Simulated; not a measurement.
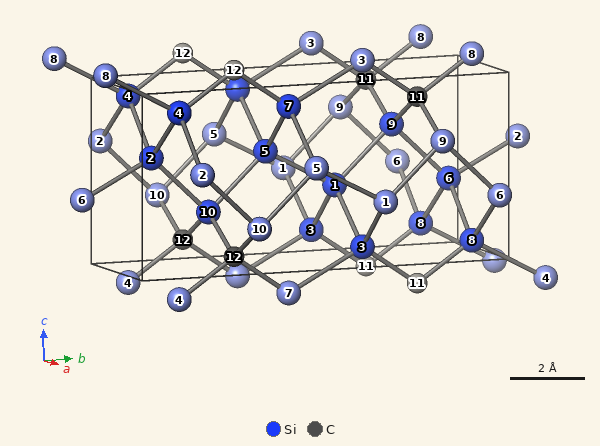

*The structure as given in the input (ball-and-stick view of the cell of the calculation, seen slightly off an axis; neighbours outside the cell are drawn fainter; atoms are numbered from 1 in the order of the input).*

**Single-point calculation of Si₅C**

- system: Si₅C (12 atoms in the cell)
- method: DFT, PBE, plane waves, PAW, no spin polarisation (unnamed code)

The structure was made by a generator, so it may or may not be a known phase. Figures and captions count atoms from 1; the log counts them from 0 in places.

Output
```
Warning: [file] the checks of this Si dataset prove no rule for summing its radial tables, as where they were carried onto another mesh than they were made on, and Gregory's rule is taken, under which a leading mesh point left out moves its sums only by what lay on the interval it spanned. That does not make them correct, and they differ from Quantum ESPRESSO's on this file; a re-export a fraction of a mesh step off can move them. hamiltonian.pseudopotentials.radial_quadrature: simpson_from_first_knot sums it by `pw.x`'s rule; on a PAW file no value gives `pw.x`'s numbers. What more to know: hamiltonian.pseudopotentials.radial_quadrature, in the input reference
Warning: [file] the checks of this C dataset prove no rule for summing its radial tables, as where they were carried onto another mesh than they were made on, and Gregory's rule is taken, under which a leading mesh point left out moves its sums only by what lay on the interval it spanned. That does not make them correct, and they differ from Quantum ESPRESSO's on this file; a re-export a fraction of a mesh step off can move them. hamiltonian.pseudopotentials.radial_quadrature: simpson_from_first_knot sums it by `pw.x`'s rule; on a PAW file no value gives `pw.x`'s numbers. What more to know: hamiltonian.pseudopotentials.radial_quadrature, in the input reference
Engine: dft, x86_64-unknown-linux-gnu
Pseudopotentials: kind: paw
Pseudopotential: Si, paw, valence charge 4, recommended cutoff 390 eV (normal), Si.paw
Pseudopotential: C, paw, valence charge 4, recommended cutoff 780 eV (normal), C.paw
Functional definition: PBE
  parameter kappa = 0.804
  parameter beta = 0.06672455060314922
  exchange = pbe_x(kappa = kappa, mu = beta*pi^2/3)
  correlation = pbe_c(beta = beta)
Crystal: 12 atoms, lattice volume = 199.176 Å³
Basis set: ecut = 780 eV, 9827 PW (Γ), exchange–correlation on 96×288×144 points (8 copies of the dense FFT grid, shifted against one another)
Bands: 36, of which v1, the nominal top of the filled ones, is band 24 counted from 1 (23 counted from 0)
Symmetry: 4 space group operations
Space group: P21/m (ITA 11), of the structure as read, at distance tolerance 5.8e-5 Å
k-points: 186 of 480
Non-local potential: Si, projectors of the file, l = 0: 2, l = 1: 2
Non-local potential: C, projectors of the file, l = 0: 2, l = 1: 2
PAW form: soft (Blöchl's): semilocal exchange-correlation on the pseudo side does not see the compensation charge
PAW one-centre angular grid: Si, 110 points (default); XC on 97 of its mesh's 825 points in the sphere
PAW one-centre angular grid: C, 110 points (default); XC on 81 of its mesh's 739 points in the sphere
Initial density: superposition of atomic densities (chi_scale 0.1, normalization cell, long waves kept (reshape's long-wave potential 0.10 eV rms))
Initial wavefunctions: pseudopotential atomic-orbital guess
Functional: x = pbe(κ = 0.804, μ = 0.2195149727645171), c = pbe(β = 0.06672455060314922)
SCF iter   1: F=—  HF=-6859.416746 eV  |F-HF|=—  |Δ(HF+E_count)|=         —  Δρ=6.33e-2  dr2=9.35e0  ethr=3.10e-3  ⟨swp⟩=9.4  Hψ=49562  notcnv=0  defer=143
preconditioner: auto → Resta (q_TF=auto, 2.152 Å⁻¹)  ε∞=5.2  [insulator: Δε(μ)=0.204 eV  Ē_g=8.882 eV  σ=0.001 eV  W_gap=1.00  n_scr=34 (ndim 8)  ℏωp=18.2 eV  f_vac=0.004  D(μ)=0.00/eV (n_scr^D=0)  ε∞_Penn≈5.2]
SCF iter   2: F=—  HF=-6857.403968 eV  |F-HF|=—  |Δ(HF+E_count)|=    2.01e0  S|Δr|=    0.00e0  Δρ=3.12e-2  dr2=2.09e0  ethr=3.10e-3  ⟨swp⟩=3.0  Hψ=14578  notcnv=0  defer=1109
SCF iter   3: F=—  HF=-6856.972304 eV  |F-HF|=—  |Δ(HF+E_count)|=   4.32e-1  S|Δr|=    0.00e0  Δρ=1.07e-2  dr2=2.87e-1  ethr=3.10e-3  ⟨swp⟩=2.8  Hψ=9726  notcnv=0  defer=1109
SCF iter   4: F=—  HF=-6856.931875 eV  |F-HF|=—  |Δ(HF+E_count)|=   4.04e-2  S|Δr|=    0.00e0  Δρ=2.22e-3  dr2=1.23e-2  ethr=5.98e-4  ⟨swp⟩=2.6  Hψ=12776  notcnv=0  defer=1121
SCF iter   5: F=—  HF=-6856.937559 eV  |F-HF|=—  |Δ(HF+E_count)|=   5.68e-3  S|Δr|=    0.00e0  Δρ=5.39e-4  dr2=1.02e-3  ethr=2.56e-5  ⟨swp⟩=2.7  Hψ=11076  notcnv=0  defer=749
automatic band count: iteration 5 solves 34 bands in place of 36: the levels show a gap, and the empty bands left out lie too high to hold charge; the band table lists the bands solved (type scf.n_extra_bands for more)
SCF iter   6: F=—  HF=-6856.938244 eV  |F-HF|=—  |Δ(HF+E_count)|=   6.85e-4  S|Δr|=    0.00e0  Δρ=1.89e-4  dr2=7.07e-5  ethr=2.12e-6  ⟨swp⟩=4.3  Hψ=17689  notcnv=0  defer=749
SCF iter   7: F=—  HF=-6856.938479 eV  |F-HF|=—  |Δ(HF+E_count)|=   2.35e-4  S|Δr|=    0.00e0  Δρ=5.50e-5  dr2=1.41e-5  ethr=1.47e-7  ⟨swp⟩=4.5  Hψ=21141  notcnv=0  defer=749
SCF iter   8: F=—  HF=-6856.938471 eV  |F-HF|=—  |Δ(HF+E_count)|=   8.20e-6  S|Δr|=    0.00e0  Δρ=2.40e-5  dr2=2.70e-6  ethr=2.93e-8  ⟨swp⟩=2.2  Hψ=11058  notcnv=0  defer=749
SCF iter   9: F=—  HF=-6856.938471 eV  |F-HF|=—  |Δ(HF+E_count)|=   3.14e-7  S|Δr|=    0.00e0  Δρ=6.37e-6  dr2=1.85e-7  ethr=5.63e-9  ⟨swp⟩=3.2  Hψ=12032  notcnv=0  defer=749
SCF iter  10: F=—  HF=-6856.938471 eV  |F-HF|=—  |Δ(HF+E_count)|=   4.37e-8  S|Δr|=    0.00e0  Δρ=4.83e-6  dr2=1.02e-7  ethr=2.08e-10  ⟨swp⟩=18.7  Hψ=45002  notcnv=0
SCF iter  11: F=-6856.938471 eV  HF=-6856.938471 eV  |F-HF|=1.19e-8  |Δ(HF+E_count)|=   3.40e-8  S|Δr|=    0.00e0  Δρ=1.85e-6  dr2=1.46e-8  ethr=2.08e-10  ⟨swp⟩=6.0  Hψ=27696  notcnv=0
SCF 1 converged in 11 iterations: F = -6856.938471 eV  dr2 = 1.46e-8
  greatest PAW one-centre occupation: 0.434 electrons in one spin orbital (limit 2), on the C atom at site 11 (counted from 0), in its partial waves of l = 0
```

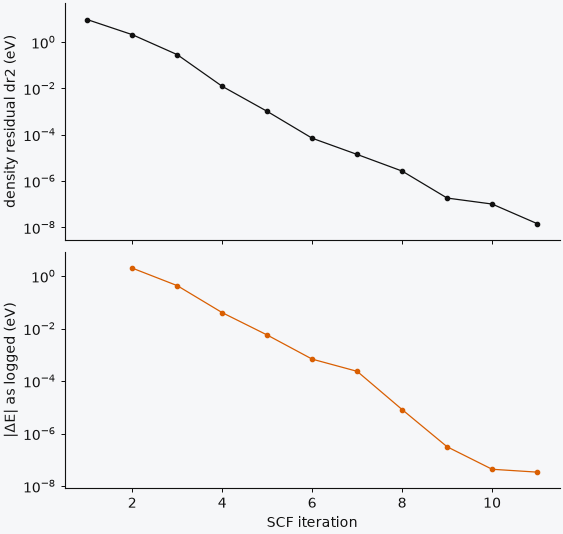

*Convergence of the self-consistent field: density residual dr2 and size of the energy change against the SCF iteration.*

The residual falls at every step.

```
SCF converged after 11 iterations
Stability not checked: this state was not tested for a lower state beside it, because cold or Methfessel-Paxton smearing, or corrected tetrahedra, fill the levels in a way that the test cannot read (fill_not_monotonic; see scf.lower_state_search)
Free energy (F): -6856.938471 eV
Harris-Foulkes:  -6856.938471 eV  (|F-HF|=1.19e-8)
Internal energy: -6856.938469 eV  (E = F + TS)
E sigma→0 (E₀):  -6856.938470 eV
Entropy (-TS):   -0.000001 eV (-0.000 meV/atom)
Fermi energy:    7.695125 eV
--- Per-component energies (eV) ---
  E_band       = 82.958085
  E_kinetic    = 592.572133
  E_local      = -476.793430  (includes V_loc(G=0)·N_el)
  E_nonlocal   = 287.562953
  E_hartree    = 151.013768
  E_xc         = -768.028671
  E_vxc        = -585.868631  (∫ρ·V_xc dr)
  E_paw        = -5203.958469  (= ΣΔE_a)
  E_vpaw       = -36.542409  (= ΣTr[D̂ρ^β])
  E_aug_tail   = 0.000014  (compensation charges beyond the density's cutoff)
  E_ewald      = -1439.306768
  E_smearing   = -0.000001  (= −TS)
  E_closure    = 0.000000  (closes the sum)
  Σ components = -6856.938471   (vs F -6856.938471, Δ=0.00e0)
--- Forces (eV/Å), atoms counted from 1 ---
  atom   1  Si     0.00014589    -0.00438622    -0.00579909
  atom   2  Si    -0.00014589    -0.00438622     0.00579909
  atom   3  Si    -0.00050324     0.00789087     0.01079148
  atom   4  Si     0.00050324     0.00789087    -0.01079148
  atom   5  Si    -0.00014589     0.00438622     0.00579909
  atom   6  Si     0.00014589     0.00438622    -0.00579909
  atom   7  Si     0.00050324    -0.00789087    -0.01079148
  atom   8  Si    -0.00050324    -0.00789087     0.01079148
  atom   9  Si     0.00067463    -0.00000000    -0.01757168
  atom  10  Si    -0.00067463     0.00000000     0.01757168
  atom  11  C     -0.00052467     0.00000000     0.01233544
  atom  12  C      0.00052467    -0.00000000    -0.01233544
  max |Σ_I F_I| component: 6.94e-18 eV/Å
--- Stress (GPa, compression-positive) ---
       -0.138773       0.000000       0.001176
        0.000000      -0.175246       0.000000
        0.001176       0.000000      -0.121047
  P = ⅓ Tr σ = -0.1450 GPa (-1.450 kbar)
--- Band table (eV; the first three rows and the last of 186) ---
  k-point 0: bands = ["-6.4243", "-6.0735", "-4.0040", "-2.8371", "-1.6609", "-1.2943", "-0.7182", "-0.3562", "0.6190", "1.9914", "2.1983", "3.3133", "3.3628", "3.4994", "3.5126", "3.6286", "4.6438", "4.9104", "6.1403", "6.6122", "6.9852", "7.3129", "7.3448", "7.7537", "7.8142", "7.8287", "8.6020", "9.7006", "9.8494", "10.3559", "10.5648", "10.7305", "10.8925", "10.9643"]
  k-point 1: bands = ["-6.3926", "-6.0501", "-3.9579", "-2.9340", "-1.7648", "-1.6925", "-0.4020", "-0.1078", "0.3859", "2.1699", "2.3639", "3.0063", "3.2530", "3.3815", "3.5259", "3.8421", "4.9667", "5.1579", "6.1760", "6.5854", "6.6556", "7.2201", "7.4636", "7.6774", "7.7188", "7.8681", "8.6794", "9.6405", "9.7446", "10.4524", "10.4754", "10.9247", "10.9934", "11.0553"]
  k-point 2: bands = ["-6.3030", "-5.9856", "-3.8205", "-3.1922", "-2.3367", "-1.8244", "-0.3127", "0.0570", "0.6778", "2.0145", "2.3754", "2.9101", "3.4328", "3.5156", "3.5618", "4.0413", "5.4539", "5.6375", "6.0919", "6.2812", "6.5144", "6.9449", "7.3675", "7.5843", "7.6115", "7.9681", "8.8694", "9.4170", "9.8825", "10.0898", "10.6774", "11.1492", "11.2648", "11.3579"]
  k-point 185: bands = ["-4.7891", "-4.7891", "-2.1803", "-2.1803", "-0.8341", "-0.8341", "-0.8054", "-0.8054", "0.1273", "0.1273", "0.1915", "0.1915", "2.8479", "2.8479", "2.9383", "2.9383", "3.6478", "3.6478", "5.1004", "5.1004", "5.4663", "5.4663", "5.6127", "5.6127", "9.2848", "9.2848", "10.2520", "10.2520", "10.5176", "10.5176", "11.0018", "11.0018", "11.6692", "11.6692"]
```

This output came from the following input.

Input
```yaml
crystal:
  lattice:
    - [3.5671414714, 0.0, 0.1159369435]
    - [0.0, 10.8568171292, 0.0]
    - [-0.1670544073, 0.0, 5.1375546268]
  atoms:
    - { symbol: Si, position: [0.5000432417, 0.5943530719, 0.398430035] }
    - { symbol: Si, position: [0.4999567583, 0.0943530719, 0.601569965] }
    - { symbol: Si, position: [1.0000386733, 0.6007209295, 0.1120186665] }
    - { symbol: Si, position: [-3.86733e-05, 0.1007209295, 0.8879813335] }
    - { symbol: Si, position: [0.4999567583, 0.4056469281, 0.601569965] }
    - { symbol: Si, position: [0.5000432417, 0.9056469281, 0.398430035] }
    - { symbol: Si, position: [-3.86733e-05, 0.3992790705, 0.8879813335] }
    - { symbol: Si, position: [1.0000386733, 0.8992790705, 0.1120186665] }
    - { symbol: Si, position: [0.5000031465, 0.75, 0.7061758229] }
    - { symbol: Si, position: [0.4999968535, 0.25, 0.2938241771] }
    - { symbol: C, position: [9.3373e-06, 0.75, 0.8995628536] }
    - { symbol: C, position: [0.9999906627, 0.25, 0.1004371464] }
kpoints:
  mp_grid: { grid: [12, 4, 10] }
hamiltonian:
  xc: pbe
  pseudopotentials: { kind: paw, source: jth }
scf:
  occupations: { method: methfessel_paxton, width: 0.001 }
output:
  forces: true
  eigenvalues: true
  stress: true
```

Launched with:
```bash
dft run input.yaml --threads 1 --pin off --max-ram 2560MiB --backend cpu --events-out ev --progress --plain --runs-dir out
```

Key numbers

| quantity | value |
| --- | --- |
| outcome | converged |
| space group (tolerance 0.01 Å) | Pmma (51) |
| electrons treated | 48 |
| free energy | −6856.9385 eV |
| Fermi energy | 7.695 eV |
| gap on the k-point mesh | none (metallic) |
| pressure | −0.15 GPa |
| largest force (length of the vector) | 0.018 eV/Å |
| hardware | 1 thread of AMD EPYC (Zen 5), 24 GiB of memory available, shared host |
| wall time | 64 s |
| peak memory | 2.3 GiB |

Remarks

Settings chosen away from the usual ones: hamiltonian.pseudopotentials set to {"kind": "paw", "source": "jth"}; scf.occupations.method set to methfessel_paxton (from gaussian); scf.occupations.width set to 0.001 (from 0.1); basis.ecutwfc removed.
